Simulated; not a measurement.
Single-point calculation, with input and output: GeCl4

- system: GeCl4
- method: RKS PBE-QIDH (frozen core)/def2-TZVPP

The geometry comes from this level: PBE0-D4/def2-TZVP.

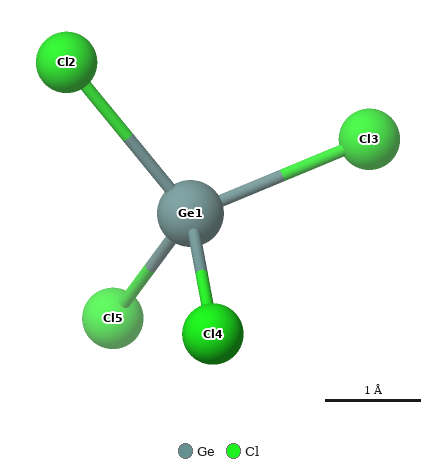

The structure as given in the input (ball-and-stick view, seen at a tilt; atoms are numbered from 1 in the order of the input). Sticks mark near contacts. Bond lengths as drawn: Cl–Ge 2.12 Å.

**Input**
```yaml
crystal:
  periodic: [false, false, false]
  atoms:
    - {symbol: Ge, position_ang: [0.787452, -0.840282, -0.539504]}
    - {symbol: Cl, position_ang: [-1.262976, -0.653525, -1.026547]}
    - {symbol: Cl, position_ang: [1.281304, 0.547689, 0.979566]}
    - {symbol: Cl, position_ang: [1.173106, -2.804034, 0.146970]}
    - {symbol: Cl, position_ang: [1.958660, -0.451375, -2.258026]}
basis:
  gaussian: {orbitals: def2-TZVPP}
hamiltonian: {xc: {name: PBE-QIDH}}
```

Command:
```bash
dft run in.yaml --threads 8 --pin off --events-out ev --progress --plain --max-ram 19148MiB
```

**Log**
```
Functional definition: PBE-QIDH
  name "PBE-QIDH"
  cite "Brémond, Sancho-García, Pérez-Jiménez & Adamo, J. Chem. Phys. 141, 031101 (2014) doi:10.1063/1.4890314"
  cite "Perdew, Burke & Ernzerhof, Phys. Rev. Lett. 77, 3865 (1996) doi:10.1103/PhysRevLett.77.3865"
  parameter a = 3^(-1/3)
  parameter c = 1/3
  exchange = (1 - a)*pbe_x + a*exact_x
  correlation = (1 - c)*pbe_c + c*(mp2_os + mp2_ss)
1331 factors; integrals over basis functions are off by at most 5.3e-4 eV
mean field evaluation 1: about -106562.0204 eV, gradient 2.6e1 eV
mean field evaluation 2: about -106562.1819 eV, gradient 2.6e1 eV
mean field evaluation 4: about -106563.7492 eV, gradient 2.0e0 eV
mean field evaluation 8: about -106563.7642 eV, gradient 3.0e-2 eV
mean field evaluation 16: about -106563.7642 eV, gradient 7.0e-7 eV
mean field -106563.76424899 eV, -3916.1461046366 hartree, gradient 7.9e-7 eV, S^2 0.000000; 0 other end points of the search recorded, 0 dependent functions left out
29 core orbitals not correlated: weight in the atoms' cores, before any rotation towards them, 1.000 or more for the frozen orbitals, at most 0.000 for the correlated occupied ones
reference -106563.76426110 eV, -3916.1461050816 hartree; 21, 21 occupied and 166, 166 virtual orbitals, 1331 factors
second order -30.46581422 eV of doubles, -0.00000000 eV of singles
Total energy: -106573.91953250 eV, -3916.5193044223 hartree
```

**Key numbers**

| quantity | value |
| --- | --- |
| outcome | converged |
| total energy | −106573.9195 eV |
| mean-field energy | −106563.7643 eV |
| SCF solution under orbital rotations | stable |
| hardware | 8 threads of Arm Neoverse V2, 23 GiB of memory available, shared host |
| wall time | 2.4 s (CPU time 17 s) |
| peak memory | 0.64 GiB |
